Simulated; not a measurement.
**BN (P6_3/mmc): band structure, by script**

Does BN (P6_3/mmc) have a gap, and where are its band edges? The task is a band structure, for BN (P6_3/mmc).

All numbers are computed with an electronic-structure code through its Python package. Level of theory: DFT RPBE, plane waves, PAW.

### 1 Starting point

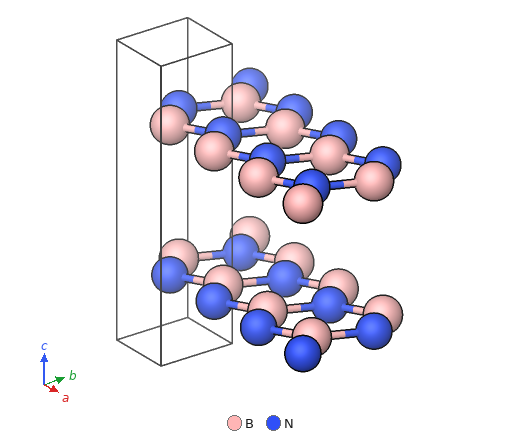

The structure that the script starts from, seen slightly off an axis (boron pink, nitrogen blue). 4×2×1 cells are drawn. Atoms on cell faces are repeated.

Input file POSCAR_bn:

```text
BN
1.0
   2.49824000    0.00000000    0.00000000
  -1.24912000    2.16353930    0.00000000
   0.00000000    0.00000000    6.63570000
B N
2 2
Direct
   0.33333333    0.66666667    0.25000000
   0.66666667    0.33333333    0.75000000
   0.33333333    0.66666667    0.75000000
   0.66666667    0.33333333    0.25000000
```

### 2 The script

bands.py reads:

```python
"""Band structure of BN."""

import warnings

import dft as az
from ase.io import read
import numpy as np

MAX_SCF = 80
N_EMPTY = 2
XC = "rpbe"
KMESH = (11, 11, 4)


def main() -> None:
    warnings.simplefilter("ignore", az.DeckWarning)

    atoms = read("POSCAR_bn", format="vasp")
    cell = az.Crystal.from_ase(atoms)

    # vertices of the path, as fractions of the reciprocal vectors
    path = [
        ("G", (0.0, 0.0, 0.0)),
        ("M", (0.5, 0.0, 0.0)),
        ("K", (0.33333, 0.33333, 0.0)),
        ("G", (0.0, 0.0, 0.0)),
        ("A", (0.0, 0.0, 0.5)),
        ("L", (0.5, 0.0, 0.5)),
        ("H", (0.33333, 0.33333, 0.5)),
        ("A", (0.0, 0.0, 0.5)),
    ]
    setup = cell.calculation()
    setup = setup.scf(max_iterations=MAX_SCF, extra_bands=N_EMPTY, self_checks="low")
    setup = setup.occupations(az.OccupationsMethod.FIXED)
    setup = setup.accuracy("low")
    setup = setup.functional(XC)
    setup = setup.kpoints(mesh=KMESH).band_structure([point for _, point in path], intervals=6)
    setup = setup.scf(extra_bands=6)
    def show(event):
        row = event["data"]
        if event["event"] == "scf_iter" and row.get("harris_foulkes_ev") is not None:
            print(f"  iteration {row['iter']:3d}  Harris-Foulkes {row['harris_foulkes_ev']:.5f} eV  residual {row['dr2_ev']:.2e}")


    result = setup.session().plan().execute(on_event=show)
    summary = result.report

    for key in ("converged", "n_iterations", "n_electrons", "n_kpoints", "n_pw", "n_symmetry_ops", "free_energy_ev", "fermi_energy_ev"):
        print(f"{key:18s} {summary[key]}")

    bands = result.band_structure()
    fermi = bands.fermi_energy_ev
    print(f"zero of the bands: {fermi:.3f} eV, the Fermi level found on the SCF mesh")
    levels = bands.channels[0].eigenvalues_ev - fermi
    filled = round(summary["n_electrons"]) // 2
    valence, conduction = levels[:, filled - 1], levels[:, filled]
    print("k (fractions)              top valence  bottom conduction (eV)")
    for k, lo, hi in zip(bands.kpoints_frac, valence, conduction):
        print(f"{k[0]:7.3f} {k[1]:7.3f} {k[2]:7.3f} {lo:12.3f} {hi:13.3f}")
    print(f"on this path: least direct gap {np.min(conduction - valence):.3f} eV, least gap {conduction.min() - valence.max():.3f} eV")


if __name__ == "__main__":
    main()
```

### 3 What the engine is handed

The package turns the script's settings into the engine's input:

```yaml
crystal:
  lattice:
    - [2.49824, 0.0, 0.0]
    - [-1.24912, 2.1635393, 0.0]
    - [0.0, 0.0, 6.6357]
  atoms:
    - { symbol: B, position: [0.33333333, 0.66666667, 0.25] }
    - { symbol: B, position: [0.66666667, 0.33333333, 0.75] }
    - { symbol: "N", position: [0.33333333, 0.66666667, 0.75] }
    - { symbol: "N", position: [0.66666667, 0.33333333, 0.25] }
accuracy: low
kpoints:
  mp_grid:
    grid: [11, 11, 4]
  band_path:
    path:
      - [0.0, 0.0, 0.0]
      - [0.5, 0.0, 0.0]
      - [0.33333, 0.33333, 0.0]
      - [0.0, 0.0, 0.0]
      - [0.0, 0.0, 0.5]
      - [0.5, 0.0, 0.5]
      - [0.33333, 0.33333, 0.5]
      - [0.0, 0.0, 0.5]
    npoints: 6
hamiltonian:
  xc: rpbe
scf:
  max_iter: 80
  n_extra_bands: 6
  self_checks: low
  occupations:
    method: fixed
```

### 4 Running it

Launch:

```bash
$ python bands.py
```

Log:

```text
  iteration   1  Harris-Foulkes -1089.96756 eV  residual 1.83e-03
  iteration   2  Harris-Foulkes -1089.96905 eV  residual 3.44e-04
  iteration   3  Harris-Foulkes -1089.96965 eV  residual 1.01e-04
  iteration   4  Harris-Foulkes -1089.96967 eV  residual 1.06e-06
  iteration   5  Harris-Foulkes -1089.96967 eV  residual 2.07e-08
  iteration   6  Harris-Foulkes -1089.96967 eV  residual 5.22e-10
converged          True
n_iterations       6
n_electrons        16.0
n_kpoints          48
n_pw               689
n_symmetry_ops     24
free_energy_ev     -1089.9696736825167
fermi_energy_ev    4.950207697677391
zero of the bands: 4.950 eV, the Fermi level found on the SCF mesh
k (fractions)              top valence  bottom conduction (eV)
  0.000   0.000   0.000       -1.297         5.504
  0.083   0.000   0.000       -1.556         5.753
  0.167   0.000   0.000       -2.188         6.405
  0.250   0.000   0.000       -2.703         7.332
  0.333   0.000   0.000       -1.728         6.993
  0.417  -0.000   0.000       -0.820         5.168
  0.500   0.000   0.000       -0.467         4.377
  0.472   0.056   0.000       -0.433         4.407
  0.444   0.111   0.000       -0.337         4.488
  0.417   0.167   0.000       -0.200         4.600
  0.389   0.222   0.000       -0.064         4.710
  0.361   0.278   0.000        0.000         4.801
  0.333   0.333   0.000       -0.105         4.916
  0.278   0.278   0.000       -0.123         5.092
  0.222   0.222   0.000       -1.057         6.460
  0.167   0.167   0.000       -2.256         8.024
  0.111   0.111   0.000       -2.611         6.701
  0.056   0.056   0.000       -1.654         5.833
  0.000   0.000   0.000       -1.297         5.504
  0.000   0.000   0.083       -1.297         5.584
  0.000   0.000   0.167       -1.299         5.820
  0.000   0.000   0.250       -1.303         6.192
  0.000   0.000   0.333       -1.306         6.672
  0.000   0.000   0.417       -1.311         7.232
  0.000   0.000   0.500       -1.316         7.841
  0.083   0.000   0.500       -1.576         8.019
  0.167   0.000   0.500       -2.212         8.381
  0.250   0.000   0.500       -2.949         8.371
  0.333   0.000   0.500       -2.626         7.156
  0.417  -0.000   0.500       -1.505         5.581
  0.500   0.000   0.500       -0.943         4.829
  0.472   0.056   0.500       -0.899         4.839
  0.444   0.111   0.500       -0.770         4.862
  0.417   0.167   0.500       -0.574         4.872
  0.389   0.222   0.500       -0.340         4.841
  0.361   0.278   0.500       -0.127         4.764
  0.333   0.333   0.500       -0.030         4.710
  0.278   0.278   0.500       -0.554         5.173
  0.222   0.222   0.500       -1.844         6.543
  0.167   0.167   0.500       -3.216         8.115
  0.111   0.111   0.500       -2.632         8.512
  0.056   0.056   0.500       -1.673         8.073
  0.000   0.000   0.500       -1.316         7.841
on this path: least direct gap 4.740 eV, least gap 4.377 eV
```

It took 2.9 s on 1 thread of Arm Neoverse V1, shared host; peak memory 0.39 GiB.

### 5 Size and end state of the run

The report of the run holds:

```csv
item,value
SCF cycles in all,6
k-points solved,48
plane waves,689
bands,14
valence electrons,16
free energy (eV),-1089.96967
Fermi level (eV),4.950
"lowest empty less highest filled level on the mesh, by band count (eV)",4.454
```

### 6 The bands that the run computed

The run's results hold a band table, bands.tsv.

bands.tsv at the labelled points (eV, zero at the valence-band top; the bands nearest the gap):

```
point  band 5  band 6  band 7  band 8  band 9  band 10  band 11  band 12
    Γ   -1.33   -1.33   -1.30   -1.30    5.50    10.54    11.66    11.66
    M   -4.17   -4.11   -1.45   -0.47    4.38     5.70     9.63    10.04
    K   -7.21   -7.21   -0.11   -0.11    4.92     4.92    11.06    13.41
    Γ   -1.33   -1.33   -1.30   -1.30    5.50    10.54    11.66    11.66
    A   -1.32   -1.32   -1.32   -1.32    7.84     7.84    11.72    11.72
    L   -4.14   -4.14   -0.94   -0.94    4.83     4.83     9.99     9.99
    H   -7.22   -7.22   -0.03   -0.03    4.71     4.71    12.29    12.29
    A   -1.32   -1.32   -1.32   -1.32    7.84     7.84    11.72    11.72
```

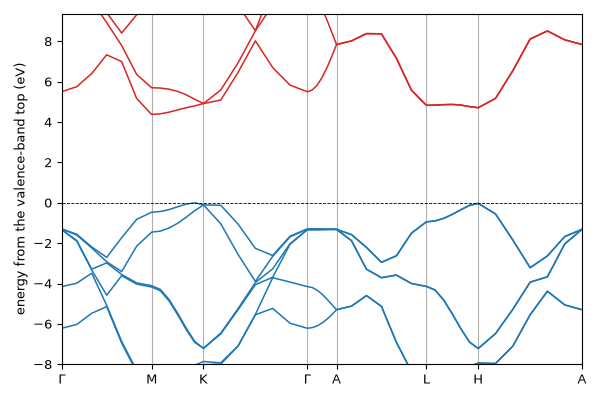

Bands along the path; filled bands blue, empty bands red. 2 bands lie wholly below the window drawn.

### 7 What came out

| quantity | value |
| --- | --- |
| free energy | -1089.9697 eV (-272.4924 eV/atom) |
| gap on the path | 4.38 eV, indirect |
| valence top / conduction bottom | between M and K / at M |

Along this path the gap is 4.38 eV and indirect, from the valence top between M and K to the conduction bottom at M. Gaps at this rung are as a rule too small against experiment. Notes:
- These settings explore the input space; cutoff and mesh may be short of convergence.
- A mesh with odd divisions misses the zone boundary, so a gap read on it is an upper bound on this functional's gap.
- Semilocal gaps usually lie well under measured ones.
- The Fermi level of a run with fixed occupations marks the highest occupied state on its mesh, not mid-gap.
- An absolute Fermi energy rests on an arbitrary zero of the periodic potential and has no direct meaning.
- The starting cell is as deposited in a crystallographic database.
- Levels are Kohn-Sham eigenvalues on this mesh.
